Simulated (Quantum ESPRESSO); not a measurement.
# TlCuCl3 with and without spin polarisation

Does TlCuCl3 keep a moment from a parallel start?

Method: PBE with U = 3.6 eV on Cu d (ortho-atomic projectors); plane waves with GBRV 1.5 PBE potentials, no spin-orbit coupling, in Quantum ESPRESSO 7.5.

### 1. Starting point

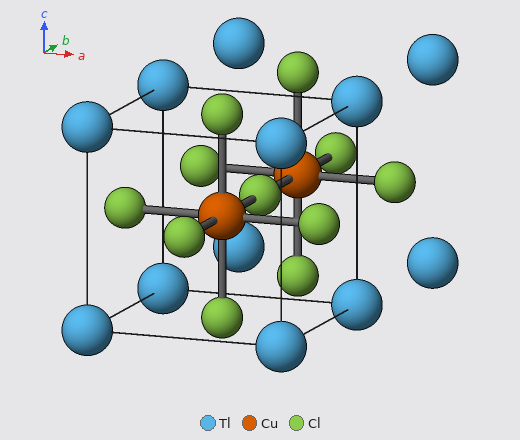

The starting structure, seen slightly off an axis (thallium blue, copper orange, chlorine green). 1×2×1 cells are drawn. Some periodic images of atoms are drawn too.

Structure file:

```cif
data_structure
_symmetry_space_group_name_H-M 'P 1'
_symmetry_Int_Tables_number 1
_cell_length_a 4.8201
_cell_length_b 4.8201
_cell_length_c 4.8201
_cell_angle_alpha 90.000
_cell_angle_beta 90.000
_cell_angle_gamma 90.000
_cell_volume 111.99
loop_
_atom_site_label
_atom_site_type_symbol
_atom_site_fract_x
_atom_site_fract_y
_atom_site_fract_z
_atom_site_occupancy
Tl1 Tl 0.00000 0.00000 0.00000 1
Cu2 Cu 0.50000 0.50000 0.50000 1
Cl3 Cl 0.00000 0.50000 0.50000 1
Cl4 Cl 0.50000 0.00000 0.50000 1
Cl5 Cl 0.50000 0.50000 0.00000 1
```

The cell comes from Materials Project 2023-11-01, a database of computed structures, and need not be the stable phase.

### 2. Run 1, typed as ferro +

The signs are those of the starting moments on the seeded atoms, the atoms that are given a moment.

ASE passes magmoms on as starting_magnetization. pw.x reads values of 1 or more as Bohr magnetons; where all are smaller, it reads them as fractions of the valence charge.

The input, pw.py:

```python
from ase import Atoms
from ase.calculators.espresso import Espresso, EspressoProfile

atoms = Atoms(['Tl', 'Cu', 'Cl', 'Cl', 'Cl'],
    cell=[[4.82013657, 0.0, 0.0],
         [0.0, 4.82013657, 0.0],
         [0.0, 0.0, 4.82013657]],
    scaled_positions=[[0.0, 0.0, 0.0],
         [0.5, 0.5, 0.5],
         [0.0, 0.5, 0.5],
         [0.5, 0.0, 0.5],
         [0.5, 0.5, 0.0]],
    pbc=True,
    magmoms=[0.0, 1.0, 0.0, 0.0, 0.0])
input_data = {
    'control': {'calculation': 'scf', 'prefix': 'pwscf', 'outdir': './tmp', 'disk_io': 'nowf'},
    'system': {'ecutwfc': 40.0, 'ecutrho': 280.0, 'nbnd': 53, 'occupations': 'smearing', 'smearing': 'fd', 'degauss': 0.00734986, 'nspin': 2},
    'electrons': {'conv_thr': 1e-08, 'electron_maxstep': 150, 'mixing_beta': 0.3},
}
atoms.calc = Espresso(
    profile=EspressoProfile(command='mpirun -n 2 pw.x -nk 2', pseudo_dir='pseudo'),
    pseudopotentials={'Cl': 'cl_pbe_v1.4.uspp.F.UPF', 'Cu': 'cu_pbe_v1.2.uspp.F.UPF', 'Tl': 'tl_pbe_v1.2.uspp.F.UPF'},
    input_data=input_data,
    kpts=(4, 4, 4),
    koffset=(0, 0, 0),
    additional_cards=['HUBBARD {ortho-atomic}', 'U Cu-3d 3.6000'])
energy = atoms.get_potential_energy(force_consistent=True)
print(f'free energy: {energy:.6f} eV')
print('site moments (muB):', atoms.get_magnetic_moments().round(3))
```

Started as:

```sh
$ OMP_NUM_THREADS=1 python3 pw.py > pw.log
```

The log of the run:

```text
AssertionError: ((2, 0), 10)
(pw.x finished, but the reader of ASE stopped at the Hubbard occupations in its output; the numbers below come from pw.x itself.)

--- espresso.pwo ---
Program PWSCF v.7.5 starts

Warning: card &CELL ignored
Warning: card &FCP ignored
Warning: card &RISM ignored

     Message from routine setup:
     using ibrav=0 with symmetry is DISCOURAGED, use correct ibrav instead

     K-points division:     npool     =       2
     Subspace diagonalization in iterative solution of the eigenvalue problem:

     G-vector sticks info
     --------------------
     sticks:   dense  smooth     PW     G-vecs:    dense   smooth      PW
     Sum        1861    1049    317                59813    25725    4169

     Using Slab Decomposition

     bravais-lattice index     =            0
     lattice parameter (alat)  =       9.1087  a.u.
     unit-cell volume          =     755.7439 (a.u.)^3
     number of atoms/cell      =            5
     number of atomic types    =            3
     number of electrons       =        53.00
     number of Kohn-Sham states=           53
     kinetic-energy cutoff     =      40.0000  Ry
     charge density cutoff     =     280.0000  Ry
     scf convergence threshold =      1.0E-08
     mixing beta               =       0.3000
     number of iterations used =            8  plain     mixing
     Exchange-correlation=  SLA  PW   PBX  PBC
                           (   1   4   3   4   0   0   0)
     Hubbard projectors: ortho-atomic
     Hubbard parameters of DFT+U (Dudarev formulation) in eV:
     U(Cu-3d) =  3.6000

     Internal variables: lda_plus_u =T, lda_plus_u_kind = 0

     Internal variables: orbital_resolved =F, hub_pot_fix =F, apply_U = F

     celldm(1)=   9.108738  celldm(2)=   0.000000  celldm(3)=   0.000000
     celldm(4)=   0.000000  celldm(5)=   0.000000  celldm(6)=   0.000000

     crystal axes: (cart. coord. in units of alat)
               a(1) = (   1.000000   0.000000   0.000000 )
               a(2) = (   0.000000   1.000000   0.000000 )
               a(3) = (   0.000000   0.000000   1.000000 )

     reciprocal axes: (cart. coord. in units 2 pi/alat)
               b(1) = (  1.000000  0.000000  0.000000 )
               b(2) = (  0.000000  1.000000  0.000000 )
               b(3) = (  0.000000  0.000000  1.000000 )

     PseudoPot. # 1 for Tl read from file:
     tl_pbe_v1.2.uspp.F.UPF
     Pseudo is Ultrasoft + core correction, Zval = 13.0
     Generated by new atomic code, or converted to UPF format
     Using radial grid of  899 points,  6 beta functions with:
                l(1) =   0
                l(2) =   0
                l(3) =   1
                l(4) =   1
                l(5) =   2
                l(6) =   2
     Q(r) pseudized with  6 coefficients,  rinner =    1.100   1.100   1.100
                                                       1.100   1.100

     PseudoPot. # 2 for Cu read from file:
     cu_pbe_v1.2.uspp.F.UPF
     Pseudo is Ultrasoft + core correction, Zval = 19.0
     Generated by new atomic code, or converted to UPF format
     Using radial grid of  867 points,  6 beta functions with:
                l(1) =   0
                l(2) =   0
                l(3) =   1
                l(4) =   1
                l(5) =   2
                l(6) =   2
     Q(r) pseudized with  8 coefficients,  rinner =    1.150   1.150   1.150
                                                       1.150   1.150

     PseudoPot. # 3 for Cl read from file:
     cl_pbe_v1.4.uspp.F.UPF
     Pseudo is Ultrasoft + core correction, Zval =  7.0
     Generated by new atomic code, or converted to UPF format
     Using radial grid of  909 points,  6 beta functions with:
                l(1) =   0
                l(2) =   0
                l(3) =   1
                l(4) =   1
                l(5) =   2
                l(6) =   2
     Q(r) pseudized with  8 coefficients,  rinner =    1.300   1.300   1.300
                                                       1.300   1.300

     atomic species   valence    mass     pseudopotential
     Tl               13.00   204.38000     Tl( 1.00)
     Cu               19.00    63.54600     Cu( 1.00)
     Cl                7.00    35.45000     Cl( 1.00)

     Starting magnetic structure
     atomic species   magnetization
     Tl              0.000
     Cu              0.053
     Cl              0.000

     48 Sym. Ops., with inversion, found

   Cartesian axes

     site n.     atom                  positions (alat units)
         1        Tl     tau(   1) = (   0.0000000   0.0000000   0.0000000  )
         2        Cu     tau(   2) = (   0.5000000   0.5000000   0.5000000  )
         3        Cl     tau(   3) = (   0.0000000   0.5000000   0.5000000  )
         4        Cl     tau(   4) = (   0.5000000   0.0000000   0.5000000  )
         5        Cl     tau(   5) = (   0.5000000   0.5000000   0.0000000  )

     number of k points=    10  Fermi-Dirac smearing, width (Ry)=  0.0073
                       cart. coord. in units 2pi/alat
        k(    1) = (   0.0000000   0.0000000   0.0000000), wk =   0.0156250
        k(    2) = (   0.0000000   0.0000000   0.2500000), wk =   0.0937500
        k(    3) = (   0.0000000   0.0000000  -0.5000000), wk =   0.0468750
        k(    4) = (   0.0000000   0.2500000   0.2500000), wk =   0.1875000
        k(    5) = (   0.0000000   0.2500000  -0.5000000), wk =   0.1875000
        [... 5 further k-points ...]

     Dense  grid:    59813 G-vectors     FFT dimensions: (  50,  50,  50)

     Smooth grid:    25725 G-vectors     FFT dimensions: (  40,  40,  40)

     Check: negative core charge=   -0.000001
     Generating pointlists ...
     new r_m :   0.2917 (alat units)  2.6569 (a.u.) for type    1
     new r_m :   0.2063 (alat units)  1.8787 (a.u.) for type    2
     new r_m :   0.2063 (alat units)  1.8787 (a.u.) for type    3

     Initial potential from superposition of free atoms

     starting charge      51.9951, renormalised to      53.0000

     negative rho (up, down):  4.883E-02 4.885E-02

     STARTING HUBBARD OCCUPATIONS:

     =================== HUBBARD OCCUPATIONS ===================
     ------------------------ ATOM    2 ------------------------
     Tr[ns(  2)] (up, down, total) =   5.00000  3.00000  8.00000
     Atomic magnetic moment for atom   2 =   2.00000
     [... lines left out ...]
     Number of occupied Hubbard levels =    8.0000

     Atomic wfc used for Hubbard projectors are orthogonalized

     Starting wfcs are   34 randomized atomic wfcs +   19 random wfcs

     Self-consistent Calculation

     iteration #  1     ecut=    40.00 Ry     beta= 0.30
     Davidson diagonalization with overlap
     ethr =  1.00E-02,  avg # of iterations =  8.6

     =================== HUBBARD OCCUPATIONS ===================
     ------------------------ ATOM    2 ------------------------
     Tr[ns(  2)] (up, down, total) =   4.95752  4.92851  9.88603
     Atomic magnetic moment for atom   2 =   0.02901
     [... lines left out ...]
     Number of occupied Hubbard levels =    9.8860

     negative rho (up, down):  4.909E-02 4.913E-02

     total energy              =    -648.55933384 Ry
     estimated scf accuracy    <       1.05688095 Ry

     total magnetization       =     0.03 Bohr mag/cell
     absolute magnetization    =     0.15 Bohr mag/cell

     iteration #  2     ecut=    40.00 Ry     beta= 0.30
     Davidson diagonalization with overlap
     ethr =  1.99E-03,  avg # of iterations =  1.9

     negative rho (up, down):  4.870E-02 4.871E-02

     total energy              =    -648.74845769 Ry
     estimated scf accuracy    <       0.36163186 Ry

     total magnetization       =     0.43 Bohr mag/cell
     absolute magnetization    =     0.43 Bohr mag/cell

     iteration #  3     ecut=    40.00 Ry     beta= 0.30
     Davidson diagonalization with overlap
     ethr =  6.82E-04,  avg # of iterations =  2.0

     negative rho (up, down):  4.814E-02 4.808E-02

     total energy              =    -648.79762908 Ry
     estimated scf accuracy    <       0.03405309 Ry

     total magnetization       =     0.33 Bohr mag/cell
     absolute magnetization    =     0.33 Bohr mag/cell

     [... further iterations left out ...]

     iteration # 13     ecut=    40.00 Ry     beta= 0.30
     Davidson diagonalization with overlap
     ethr =  7.46E-09,  avg # of iterations =  1.8

     negative rho (up, down):  4.685E-02 4.683E-02

     total energy              =    -648.80312092 Ry
     estimated scf accuracy    <       0.00000160 Ry

     total magnetization       =    -0.01 Bohr mag/cell
     absolute magnetization    =     0.01 Bohr mag/cell

     iteration # 14     ecut=    40.00 Ry     beta= 0.30
     Davidson diagonalization with overlap
     ethr =  3.01E-09,  avg # of iterations =  3.5

     negative rho (up, down):  4.684E-02 4.684E-02

     total energy              =    -648.80313054 Ry
     estimated scf accuracy    <       0.00000055 Ry

     total magnetization       =     0.02 Bohr mag/cell
     absolute magnetization    =     0.02 Bohr mag/cell

     iteration # 15     ecut=    40.00 Ry     beta= 0.30
     Davidson diagonalization with overlap
     ethr =  1.04E-09,  avg # of iterations =  3.7

     negative rho (up, down):  4.684E-02 4.684E-02

     total energy              =    -648.80313783 Ry
     estimated scf accuracy    <       0.00000020 Ry

     total magnetization       =    -0.00 Bohr mag/cell
     absolute magnetization    =     0.00 Bohr mag/cell

     iteration # 16     ecut=    40.00 Ry     beta= 0.30
     Davidson diagonalization with overlap
     ethr =  3.72E-10,  avg # of iterations =  2.1

     negative rho (up, down):  4.684E-02 4.684E-02

     Magnetic moment per site  (integrated on atomic sphere of radius R)
     atom   1 (R=0.292)  charge= 11.5276  magn= -0.0000
     atom   2 (R=0.206)  charge= 17.3863  magn=  0.0003
     atom   3 (R=0.206)  charge=  5.2452  magn=  0.0001
     atom   4 (R=0.206)  charge=  5.2452  magn=  0.0001
     atom   5 (R=0.206)  charge=  5.2452  magn=  0.0001

     End of self-consistent calculation

     =================== HUBBARD OCCUPATIONS ===================
     ------------------------ ATOM    2 ------------------------
     Tr[ns(  2)] (up, down, total) =   4.71730  4.71702  9.43432
     Atomic magnetic moment for atom   2 =   0.00028
     [... lines left out ...]
     Number of occupied Hubbard levels =    9.4343

     [... lines left out ...]
     the Fermi energy is     5.3453 ev

!    total energy              =    -648.80313792 Ry
     estimated scf accuracy    <          3.6E-09 Ry
     smearing contrib. (-TS)   =      -0.00529323 Ry
     internal energy E=F+TS    =    -648.79784469 Ry

     The total energy is F=E-TS. E is the sum of the following terms:
     one-electron contribution =    -459.23883926 Ry
     hartree contribution      =     256.11064778 Ry
     xc contribution           =    -129.24106165 Ry
     ewald contribution        =    -316.49596557 Ry
     Hubbard energy            =       0.06737402 Ry

     total magnetization       =     0.00 Bohr mag/cell
     absolute magnetization    =     0.00 Bohr mag/cell

     convergence has been achieved in  16 iterations

=------------------------------------------------------------------------------=
   JOB DONE.
=------------------------------------------------------------------------------=
```

Run time: 97 s. Hardware: 2 MPI ranks of Intel Xeon Platinum 8175M at 2.50GHz (Skylake/Cascade Lake), shared host; peak memory 0.51 GiB; 3.2 min of CPU time.

Spin moment in the atom's sphere by atom:

```
atom  spin moment in the atom's sphere (μB)
 Tl1                                 0.0000
 Cu2                                 0.0003
 Cl3                                 0.0001
 Cl4                                 0.0001
 Cl5                                 0.0001
```

This step gave:

```yaml
smearing_term_ts: 0.07202 eV
magnetization: 0 μB
absolute_magnetization: 0 μB
final_state: non-magnetic
```

[end of part 1 of 2]

[Logs and program files are shortened in this print: banners, set-up blocks, solver, clock and traceback lines can be left out without a mark of their own.]

[Logs are printed without paths, hosts, clocks, repeated set-up lines and the standing remarks that a program may print on its own settings, such as how far it seeks lower states.]

[Hosts, paths, dates, database ids (printed as entryN), source tags and the programs' standing remarks are cut or masked in the printed files.]

[Where a cell is said to come from a database of computed structures, the database is the Materials Project.]
